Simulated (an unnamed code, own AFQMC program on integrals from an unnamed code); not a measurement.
# YSi (quartet): AFQMC on the coupled-cluster ladder, def2-SVP

How near does AFQMC come to the top of the ladder for YSi (quartet)?

Method: def2-SVP, frozen cores; program: unnamed code, Gaussian basis, and an in-house AFQMC program on its integrals; all values are calculated.

Plan: PBE (unrestricted); CCSD(T) on UHF; r2SCAN (unrestricted); CCSDT(Q) on UHF; PBE0 (unrestricted); B3LYP (unrestricted); wB97M-V (unrestricted); CCSD(T) on UHF; B2PLYP (unrestricted); CCSD(T) on UHF; PBE (unrestricted); r2SCAN (unrestricted); PBE0 (unrestricted); B3LYP (unrestricted); wB97M-V (unrestricted); B2PLYP (unrestricted); Phaseless AFQMC, CISD trial on UHF; CCSD(T) on ROHF; CCSDT(Q) on ROHF; Phaseless AFQMC, CISD trial on ROHF.

3 further runs of the same task are left out: 3 that didn't finish. Runs told in other sessions of the task aren't counted.

## Step 1: The system

The geometry is a PBE0/def2-TZVP stationary point (not a proven minimum) of the parent state, kept for this charge and spin. No spin-orbit coupling is included. Elements past krypton take def2 core potentials.

2 atoms, charge 0, spin multiplicity 4.

Atoms are counted from 1 here; the program's logs count them from 0.

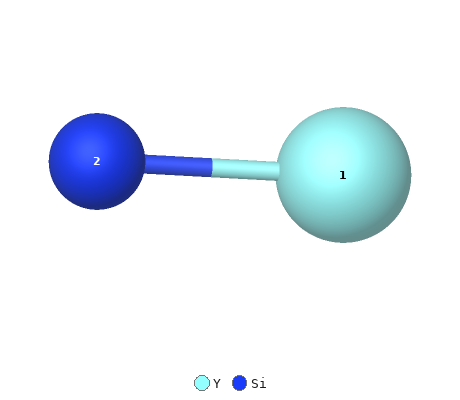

The structure; yttrium light teal, silicon blue; atoms are numbered from 1 in the order of the file.

## Step 2: PBE (unrestricted)

Contents of in.yaml:

```yaml
crystal:
  periodic: [false, false, false]
  atoms:
    - {symbol: Y, position_ang: [0.000000, 0.000000, 0.000000]}
    - {symbol: Si, position_ang: [0.000000, 0.000000, 2.649000]}
basis:
  gaussian: {orbitals: def2-SVP}
magnetization: {spin_polarized: true, initial_magnetization: 3}
hamiltonian: {xc: {name: PBE}}
output: {orbitals: {seedname: orbitals}}
```

Run with:

```console
> dft run in.yaml --threads 1 --pin off --events-out ev --progress --plain --max-ram 5632MiB --backend cpu
```

The program printed:

```text
Functional definition: PBE
  name "PBE"
  cite "Perdew, Burke & Ernzerhof, Phys. Rev. Lett. 77, 3865 (1996) doi:10.1103/PhysRevLett.77.3865"
  parent pbe
  parameter kappa = 0.804
  parameter beta = 0.06672455060314922
  exchange = pbe_x(kappa = kappa, mu = beta*pi^2/3)
  correlation = pbe_c(beta = beta)
485 factors; their error is unknown
mean field evaluation 1: about -8907.8298 eV, gradient 1.4e1 eV
mean field evaluation 2: about -8877.6172 eV, gradient 4.3e1 eV
mean field evaluation 4: about -8909.2749 eV, gradient 8.3e0 eV
mean field evaluation 8: about -8909.9861 eV, gradient 6.5e-2 eV
mean field evaluation 16: about -8909.9862 eV, gradient 2.4e-4 eV
mean field evaluation 32: about -8909.2734 eV, gradient 9.8e-2 eV
mean field evaluation 64: about -8909.4099 eV, gradient 1.6e-3 eV
mean field evaluation 96: about -8907.5211 eV, gradient 8.3e0 eV
mean field evaluation 128: about -8909.2603 eV, gradient 3.7e-1 eV
mean field -8909.98618704 eV, -327.4359529681 hartree, gradient 1.6e-5 eV, S^2 3.777382; 12 other end points of the search recorded, 0 dependent functions left out
reference -8909.98622144 eV, -327.4359542325 hartree; 14, 11 occupied and 35, 38 virtual orbitals, 485 factors
Total energy: -8909.98622144 eV, -327.4359542325 hartree
```

Wall time 9.5 s (1 thread of AMD EPYC 7R13 (Zen 3), shared host); peak memory 1.6 GiB.

From the report: ⟨S²⟩ of the determinant 3.777 (pure quartet: 3.75).

## Step 3: CCSD(T) on UHF

in.yaml: that of step 2 with these lines changed.

```diff
@@ -8,3 +8,2 @@
 magnetization: {spin_polarized: true, initial_magnetization: 3}
-hamiltonian: {xc: {name: PBE}}
-output: {orbitals: {seedname: orbitals}}
+correlation: {method: ccsd_t, electrons: outside_noble_gas, hamiltonian_folder: ham}
```

Run with:

```console
> dft run in.yaml --threads 1 --pin off --events-out ev --progress --plain --max-ram 16896MiB --backend cuda --devices 0, --max-vram 18GiB
```

The program printed (excerpt; [...] marks lines left out):

```text
Functional definition: HF
  name "HF"
  cite "Fock, Z. Phys. 61, 126 (1930) doi:10.1007/BF01340294"
  parent pbe
[...]
481 factors; integrals over basis functions are off by at most 9.3e-4 eV
[...]
mean field -8887.86806898 eV, -326.6231271216 hartree, gradient 1.9e-6 eV, S^2 4.203868; 22 other end points of the search recorded, 0 dependent functions left out
determinant -8887.86806898 eV, -326.6231271216 hartree, with singles and doubles -8890.89447341 eV, -326.7343454330 hartree
determinant -8887.31308706 eV, -326.6027319123 hartree, with singles and doubles -8890.02631545 eV, -326.7024412165 hartree
determinant -8887.10868266 eV, -326.5952201892 hartree, with singles and doubles -8890.65583222 eV, -326.7255755311 hartree
determinant -8887.10282572 eV, -326.5950049504 hartree, with singles and doubles -8890.09675469 eV, -326.7050298107 hartree
determinant -8886.96424605 eV, -326.5899122416 hartree, with singles and doubles -8889.61011944 eV, -326.6871462953 hartree
determinant -8886.90506419 eV, -326.5877373485 hartree, with singles and doubles -8889.91041798 eV, -326.6981820632 hartree
determinant -8887.86806898 eV, -326.6231271216 hartree, with singles and doubles -8890.90551061 eV, -326.7347510428 hartree
determinant -8887.10868266 eV, -326.5952201892 hartree, with singles and doubles -8890.72543316 eV, -326.7281333186 hartree
9 core orbitals not correlated: weight in the atoms' cores, before any rotation towards them, 0.997 or more for the frozen orbitals, at most 0.002 for the correlated occupied ones
reference -8887.86806898 eV, -326.6231271216 hartree; 5, 2 occupied and 35, 38 virtual orbitals, 481 factors
second order -2.24855158 eV of doubles, -0.00000000 eV of singles
cycle   1  -3.03744148 eV  change    1.5e-7 eV  update   3.0e-6
perturbative correction -0.15571257 eV, -0.0057223315 hartree
Total energy: -8891.06122303 eV, -326.7404733686 hartree
```

It took 17 s on 1 × NVIDIA H100 80GB HBM3 with 1 thread of AMD EPYC 7R13 (Zen 3), shared host; peak host memory 1.6 GiB.

From the report: ⟨S²⟩ of the determinant 4.204 (pure quartet: 3.75); correlation -3.1932 eV; T1 0.077; largest double amplitude 0.09.

This run also writes the integrals to the folder ham.

## Step 4: r2SCAN (unrestricted)

in.yaml: that of step 3 with these lines changed.

```diff
@@ -8,2 +8,2 @@
 magnetization: {spin_polarized: true, initial_magnetization: 3}
-correlation: {method: ccsd_t, electrons: outside_noble_gas, hamiltonian_folder: ham}
+hamiltonian: {xc: {name: r2SCAN}}
```

Run with:

```console
> dft run in.yaml --threads 1 --pin off --events-out ev --progress --plain --max-ram 5632MiB --backend cpu
```

The program printed (excerpt; [...] marks lines left out):

```text
Functional definition: r2SCAN
  name "r2SCAN"
  cite "Furness, Kaplan, Ning, Perdew & Sun, J. Phys. Chem. Lett. 11, 8208 (2020) doi:10.1021/acs.jpclett.0c02405"
  cite "Furness, Kaplan, Ning, Perdew & Sun, J. Phys. Chem. Lett. 11, 9248 (2020) doi:10.1021/acs.jpclett.0c03077"
  parent r2scan
[...]
485 factors; their error is unknown
[...]
mean field -8913.28014318 eV, -327.5570036235 hartree, gradient 8.8e-6 eV, S^2 3.869187; 12 other end points of the search recorded, 0 dependent functions left out
reference -8913.28017400 eV, -327.5570047562 hartree; 14, 11 occupied and 35, 38 virtual orbitals, 485 factors
Total energy: -8913.28017400 eV, -327.5570047562 hartree
```

Run time: 23 s. Hardware: 1 thread of AMD EPYC 7R13 (Zen 3), shared host; peak memory 1.6 GiB.

From the report: ⟨S²⟩ of the determinant 3.869 (pure quartet: 3.75).

## Step 5: CCSDT(Q) on UHF

in.yaml: that of step 4 with these lines changed.

```diff
@@ -8,2 +8,2 @@
 magnetization: {spin_polarized: true, initial_magnetization: 3}
-hamiltonian: {xc: {name: r2SCAN}}
+correlation: {method: ccsdt_q, electrons: outside_noble_gas}
```

Run with:

```console
> dft run in.yaml --threads 1 --pin off --events-out ev --progress --plain --max-ram 16896MiB --backend cuda --devices 0, --max-vram 18GiB
```

The program printed (excerpt; [...] marks lines left out):

```text
Functional definition: HF
  name "HF"
  cite "Fock, Z. Phys. 61, 126 (1930) doi:10.1007/BF01340294"
  parent pbe
[...]
786 factors; integrals over basis functions are off by at most 1.3e-7 eV
[...]
mean field -8887.86809851 eV, -326.6231282068 hartree, gradient 1.9e-6 eV, S^2 4.203871; 19 other end points of the search recorded, 0 dependent functions left out
determinant -8887.86809851 eV, -326.6231282068 hartree, with singles and doubles -8890.89451680 eV, -326.7343470277 hartree
determinant -8887.31311403 eV, -326.6027329034 hartree, with singles and doubles -8890.02634801 eV, -326.7024424132 hartree
determinant -8887.10871184 eV, -326.5952212614 hartree, with singles and doubles -8890.65587237 eV, -326.7255770067 hartree
determinant -8886.96426027 eV, -326.5899127641 hartree, with singles and doubles -8889.61014203 eV, -326.6871471254 hartree
determinant -8887.86809851 eV, -326.6231282068 hartree, with singles and doubles -8890.90555410 eV, -326.7347526410 hartree
determinant -8887.10871184 eV, -326.5952212614 hartree, with singles and doubles -8890.72547299 eV, -326.7281347822 hartree
9 core orbitals not correlated: weight in the atoms' cores, before any rotation towards them, 0.997 or more for the frozen orbitals, at most 0.002 for the correlated occupied ones
reference -8887.86809851 eV, -326.6231282068 hartree; 5, 2 occupied and 35, 38 virtual orbitals, 786 factors
second order -2.24856316 eV of doubles, -0.00000000 eV of singles
cycle   1  -2.67729946 eV  change   -4.3e-1 eV  update   9.9e-2
[...]
cycle  30  -3.25213864 eV  change   -1.4e-7 eV  update   4.7e-7
perturbative correction -0.01500889 eV, -0.0005515665 hartree
Total energy: -8891.13524603 eV, -326.7431936638 hartree
```

Wall time 17 s (1 × NVIDIA H100 80GB HBM3 with 1 thread of AMD EPYC 7R13 (Zen 3), shared host); peak host memory 1.6 GiB.

From the report: ⟨S²⟩ of the determinant 4.204 (pure quartet: 3.75); correlation -3.2671 eV; T1 0.092; largest double amplitude 0.12.

## Step 6: PBE0 (unrestricted)

in.yaml: that of step 5 with these lines changed.

```diff
@@ -8,2 +8,3 @@
 magnetization: {spin_polarized: true, initial_magnetization: 3}
-correlation: {method: ccsdt_q, electrons: outside_noble_gas}
+hamiltonian: {xc: {name: PBE0}}
+output: {orbitals: {seedname: orbitals}}
```

Run with:

```console
> dft run in.yaml --threads 1 --pin off --events-out ev --progress --plain --max-ram 5632MiB --backend cpu
```

The program printed (excerpt; [...] marks lines left out):

```text
Functional definition: PBE0
  name "PBE0"
  cite "Adamo & Barone, J. Chem. Phys. 110, 6158 (1999) doi:10.1063/1.478522"
  cite "Perdew, Burke & Ernzerhof, Phys. Rev. Lett. 77, 3865 (1996) doi:10.1103/PhysRevLett.77.3865"
  parent pbe
[...]
481 factors; integrals over basis functions are off by at most 9.3e-4 eV
[...]
mean field -8910.14769970 eV, -327.4418884489 hartree, gradient 2.2e-5 eV, S^2 3.816081; 4 other end points of the search recorded, 0 dependent functions left out
reference -8910.14772535 eV, -327.4418893916 hartree; 14, 11 occupied and 35, 38 virtual orbitals, 481 factors
Total energy: -8910.14772535 eV, -327.4418893916 hartree
```

Run time: 2.8 s. Hardware: 1 thread of AMD EPYC 7R13 (Zen 3), shared host; peak memory 1.6 GiB.

From the report: ⟨S²⟩ of the determinant 3.816 (pure quartet: 3.75).

## Step 7: B3LYP (unrestricted)

in.yaml: that of step 6 with these lines changed.

```diff
@@ -8,3 +8,2 @@
 magnetization: {spin_polarized: true, initial_magnetization: 3}
-hamiltonian: {xc: {name: PBE0}}
-output: {orbitals: {seedname: orbitals}}
+hamiltonian: {xc: {name: B3LYP}}
```

Launched as before.

The program printed (excerpt; [...] marks lines left out):

```text
Functional definition: B3LYP
  name "B3LYP"
  cite "Stephens, Devlin, Chabalowski & Frisch, J. Phys. Chem. 98, 11623 (1994) doi:10.1021/j100096a001"
  cite "Becke, Phys. Rev. A 38, 3098 (1988) doi:10.1103/PhysRevA.38.3098"
  cite "Lee, Yang & Parr, Phys. Rev. B 37, 785 (1988) doi:10.1103/PhysRevB.37.785"
  cite "Vosko, Wilk & Nusair, Can. J. Phys. 58, 1200 (1980) doi:10.1139/p80-159"
[...]
481 factors; integrals over basis functions are off by at most 9.3e-4 eV
[...]
mean field -8914.60866127 eV, -327.6058257629 hartree, gradient 1.2e-5 eV, S^2 3.782697; 8 other end points of the search recorded, 0 dependent functions left out
reference -8914.60883866 eV, -327.6058322819 hartree; 14, 11 occupied and 35, 38 virtual orbitals, 481 factors
Total energy: -8914.60883866 eV, -327.6058322819 hartree
```

Wall time 4.9 s (1 thread of AMD EPYC 7R13 (Zen 3), shared host); peak memory 1.6 GiB.

From the report: ⟨S²⟩ of the determinant 3.783 (pure quartet: 3.75).

## Step 8: wB97M-V (unrestricted)

in.yaml: that of step 7 with these lines changed.

```diff
@@ -8,2 +8,3 @@
 magnetization: {spin_polarized: true, initial_magnetization: 3}
-hamiltonian: {xc: {name: B3LYP}}
+hamiltonian: {xc: {name: wB97M-V}}
+output: {orbitals: {seedname: orbitals}}
```

Same command.

The program printed (excerpt; [...] marks lines left out):

```text
Functional definition: wB97M-V
  name "wB97M-V"
  cite "Mardirossian & Head-Gordon, J. Chem. Phys. 144, 214110 (2016) doi:10.1063/1.4952647"
  cite "Becke, J. Chem. Phys. 107, 8554 (1997) doi:10.1063/1.475007"
  cite "Vydrov & Van Voorhis, J. Chem. Phys. 133, 244103 (2010) doi:10.1063/1.3521275"
  # Of w^i u^j: cxij and so on, Table III.
[...]
  gx(w, u) = 1 - cx + cx01*u + cx10*w
  gss(w, u) = css00 + css04*u^4 + css10*w + css20*w^2 + css43*w^4*u^3
  gos(w, u) = cos00 + cos10*w + (cos20 + cos21*u)*w^2 + (cos60 + cos61*u)*w^6
[...]
      + integral(e_c_pw_mod_opposite_spin*gos(b97_w_opposite, b97_u_opposite)) + vv10(b, c)
481 factors; integrals over basis functions are off by at most 9.3e-4 eV
161 factors; integrals over basis functions are off by at most 4.8e-5 eV
[...]
mean field -8910.99977289 eV, -327.4732015612 hartree, gradient 2.2e-5 eV, S^2 3.811272; 2 other end points of the search recorded, 0 dependent functions left out
reference -8910.99980727 eV, -327.4732028247 hartree; 14, 11 occupied and 35, 38 virtual orbitals, 481 factors
Total energy: -8910.99980727 eV, -327.4732028247 hartree
```

Wall time 11 s (1 thread of AMD EPYC 7R13 (Zen 3), shared host); peak memory 1.6 GiB.

From the report: ⟨S²⟩ of the determinant 3.811 (pure quartet: 3.75).

## Step 9: CCSD(T) on UHF

Contents of in.yaml:

```yaml
crystal:
  periodic: [false, false, false]
  atoms:
    - {symbol: Y, position_ang: [0.000000, 0.000000, 0.000000]}
    - {symbol: Si, position_ang: [0.000000, 0.000000, 2.649000]}
basis:
  gaussian: {orbitals: def2-TZVPP}
magnetization: {spin_polarized: true, initial_magnetization: 3}
correlation: {method: ccsd_t, electrons: outside_noble_gas}
```

Run with:

```console
> dft run in.yaml --threads 1 --pin off --events-out ev --progress --plain --max-ram 16896MiB --backend cuda --devices 0, --max-vram 18GiB
```

The program printed (excerpt; [...] marks lines left out):

```text
Functional definition: HF
  name "HF"
  cite "Fock, Z. Phys. 61, 126 (1930) doi:10.1007/BF01340294"
  parent pbe
[...]
628 factors; integrals over basis functions are off by at most 1.6e-3 eV
[...]
mean field -8890.89279234 eV, -326.7342836548 hartree, gradient 3.7e-6 eV, S^2 4.240366; 23 other end points of the search recorded, 0 dependent functions left out
determinant -8890.89279234 eV, -326.7342836548 hartree, with singles and doubles -8894.52128052 eV, -326.8676281362 hartree
determinant -8890.32968543 eV, -326.7135898576 hartree, with singles and doubles -8893.61201091 eV, -326.8342130942 hartree
determinant -8890.23770746 eV, -326.7102097294 hartree, with singles and doubles -8893.90794833 eV, -326.8450885940 hartree
determinant -8890.15264774 eV, -326.7070838425 hartree, with singles and doubles -8894.26784737 eV, -326.8583146395 hartree
[...]
determinant -8889.92113612 eV, -326.6985759473 hartree, with singles and doubles -8893.53125573 eV, -326.8312453959 hartree
determinant -8889.81554779 eV, -326.6946956481 hartree, with singles and doubles -8893.23731630 eV, -326.8204433212 hartree
determinant -8890.89279234 eV, -326.7342836548 hartree, with singles and doubles -8894.51581814 eV, -326.8674273974 hartree
determinant -8890.15264774 eV, -326.7070838425 hartree, with singles and doubles -8894.33687366 eV, -326.8608513090 hartree
9 core orbitals not correlated: weight in the atoms' cores, before any rotation towards them, 0.997 or more for the frozen orbitals, at most 0.002 for the correlated occupied ones
reference -8890.89279234 eV, -326.7342836548 hartree; 5, 2 occupied and 84, 87 virtual orbitals, 628 factors
second order -2.83377010 eV of doubles, -0.00000000 eV of singles
cycle   1  -3.62302530 eV  change    5.0e-7 eV  update   4.9e-6
perturbative correction -0.24343092 eV, -0.0089459214 hartree
Total energy: -8894.75924856 eV, -326.8763733003 hartree
```

It took 24 s on 1 × NVIDIA H100 80GB HBM3 with 1 thread of AMD EPYC 7R13 (Zen 3), shared host; peak host memory 1.6 GiB.

From the report: ⟨S²⟩ of the determinant 4.240 (pure quartet: 3.75); correlation -3.8665 eV; T1 0.084; largest double amplitude 0.09.

## Step 10: B2PLYP (unrestricted)

Contents of in.yaml:

```yaml
crystal:
  periodic: [false, false, false]
  atoms:
    - {symbol: Y, position_ang: [0.000000, 0.000000, 0.000000]}
    - {symbol: Si, position_ang: [0.000000, 0.000000, 2.649000]}
basis:
  gaussian: {orbitals: def2-SVP}
magnetization: {spin_polarized: true, initial_magnetization: 3}
hamiltonian: {xc: {name: B2PLYP}}
correlation: {electrons: outside_noble_gas}
```

Run with:

```console
> dft run in.yaml --threads 1 --pin off --events-out ev --progress --plain --max-ram 5632MiB --backend cpu
```

The program printed (excerpt; [...] marks lines left out):

```text
Functional definition: B2PLYP
  name "B2PLYP"
  cite "Grimme, J. Chem. Phys. 124, 034108 (2006) doi:10.1063/1.2148954"
  cite "Becke, Phys. Rev. A 38, 3098 (1988) doi:10.1103/PhysRevA.38.3098"
  cite "Lee, Yang & Parr, Phys. Rev. B 37, 785 (1988) doi:10.1103/PhysRevB.37.785"
[...]
481 factors; integrals over basis functions are off by at most 9.3e-4 eV
[...]
mean field -8905.36185369 eV, -327.2660118520 hartree, gradient 6.5e-6 eV, S^2 3.887979; 9 other end points of the search recorded, 0 dependent functions left out
9 core orbitals not correlated: weight in the atoms' cores, before any rotation towards them, 0.998 or more for the frozen orbitals, at most 0.001 for the correlated occupied ones
reference -8905.36196490 eV, -327.2660159389 hartree; 5, 2 occupied and 35, 38 virtual orbitals, 481 factors
second order -3.52421002 eV of doubles, -0.00000000 eV of singles
Total energy: -8906.31350160 eV, -327.3009842678 hartree
```

Wall time 9 s (1 thread of AMD EPYC 7R13 (Zen 3), shared host); peak memory 1.6 GiB.

From the report: ⟨S²⟩ of the determinant 3.888 (pure quartet: 3.75).

## Step 11: CCSD(T) on UHF

Contents of in.yaml:

```yaml
crystal:
  periodic: [false, false, false]
  atoms:
    - {symbol: Y, position_ang: [0.000000, 0.000000, 0.000000]}
    - {symbol: Si, position_ang: [0.000000, 0.000000, 2.649000]}
basis:
  gaussian: {orbitals: "def2-QZVPP.json"}
magnetization: {spin_polarized: true, initial_magnetization: 3}
correlation: {method: ccsd_t, electrons: outside_noble_gas}
```

Run with:

```console
> dft run in.yaml --threads 1 --pin off --events-out ev --progress --plain --max-ram 16896MiB --backend cuda --devices 0, --max-vram 18GiB
```

The program printed (excerpt; [...] marks lines left out):

```text
Functional definition: HF
  name "HF"
  cite "Fock, Z. Phys. 61, 126 (1930) doi:10.1007/BF01340294"
  parent pbe
[...]
910 factors; integrals over basis functions are off by at most 9.0e-4 eV
[...]
mean field -8891.13488176 eV, -326.7431802770 hartree, gradient 1.5e-6 eV, S^2 4.243774; 22 other end points of the search recorded, 0 dependent functions left out
determinant -8891.13488176 eV, -326.7431802770 hartree, with singles and doubles -8894.94528950 eV, -326.8832101785 hartree
determinant -8890.57763988 eV, -326.7227020156 hartree, with singles and doubles -8894.04404688 eV, -326.8500901231 hartree
determinant -8890.48855491 eV, -326.7194282032 hartree, with singles and doubles -8894.33611370 eV, -326.8608233810 hartree
determinant -8890.39750132 eV, -326.7160820458 hartree, with singles and doubles -8894.71938822 eV, -326.8749084598 hartree
[...]
determinant -8890.16688392 eV, -326.7076070126 hartree, with singles and doubles -8893.32461371 eV, -326.8236514418 hartree
determinant -8889.09276450 eV, -326.6681338519 hartree, with singles and doubles -8892.87024957 eV, -326.8069538676 hartree
determinant -8891.13488176 eV, -326.7431802770 hartree, with singles and doubles -8894.87582463 eV, -326.8806573917 hartree
determinant -8890.39750132 eV, -326.7160820458 hartree, with singles and doubles -8894.70600989 eV, -326.8744168151 hartree
9 core orbitals not correlated: weight in the atoms' cores, before any rotation towards them, 0.997 or more for the frozen orbitals, at most 0.002 for the correlated occupied ones
reference -8891.13488176 eV, -326.7431802770 hartree; 5, 2 occupied and 137, 140 virtual orbitals, 910 factors
second order -3.01157105 eV of doubles, -0.00000000 eV of singles
cycle   1  -3.74094185 eV  change    1.0e-6 eV  update   3.8e-6
perturbative correction -0.27065032 eV, -0.0099462158 hartree
Total energy: -8895.14647393 eV, -326.8906035699 hartree
```

Wall time 32 s (1 × NVIDIA H100 80GB HBM3 with 1 thread of AMD EPYC 7R13 (Zen 3), shared host); peak host memory 1.6 GiB.

From the report: ⟨S²⟩ of the determinant 4.244 (pure quartet: 3.75); correlation -4.0116 eV; T1 0.086; largest double amplitude 0.08.

## Step 12: PBE (unrestricted)

Contents of in.yaml:

```yaml
crystal:
  periodic: [false, false, false]
  atoms:
    - {symbol: Y, position_ang: [0.000000, 0.000000, 0.000000]}
    - {symbol: Si, position_ang: [0.000000, 0.000000, 2.649000]}
basis:
  gaussian: {orbitals: def2-TZVP}
magnetization: {spin_polarized: true, initial_magnetization: 3}
hamiltonian: {xc: {name: PBE}}
output: {orbitals: {seedname: orbitals}}
```

Run with:

```console
> dft run in.yaml --threads 1 --pin off --events-out ev --progress --plain --max-ram 5632MiB --backend cpu
```

The program printed (excerpt; [...] marks lines left out):

```text
Functional definition: PBE
  name "PBE"
  cite "Perdew, Burke & Ernzerhof, Phys. Rev. Lett. 77, 3865 (1996) doi:10.1103/PhysRevLett.77.3865"
  parent pbe
[...]
588 factors; their error is unknown
[...]
mean field -8912.97276610 eV, -327.5457077241 hartree, gradient 5.2e-6 eV, S^2 3.782910; 12 other end points of the search recorded, 0 dependent functions left out
reference -8912.97279940 eV, -327.5457089481 hartree; 14, 11 occupied and 63, 66 virtual orbitals, 588 factors
Total energy: -8912.97279940 eV, -327.5457089481 hartree
```

Wall time 13 s (1 thread of AMD EPYC 7R13 (Zen 3), shared host); peak memory 1.6 GiB.

From the report: ⟨S²⟩ of the determinant 3.783 (pure quartet: 3.75).

(Continued in part 2 of 2.)
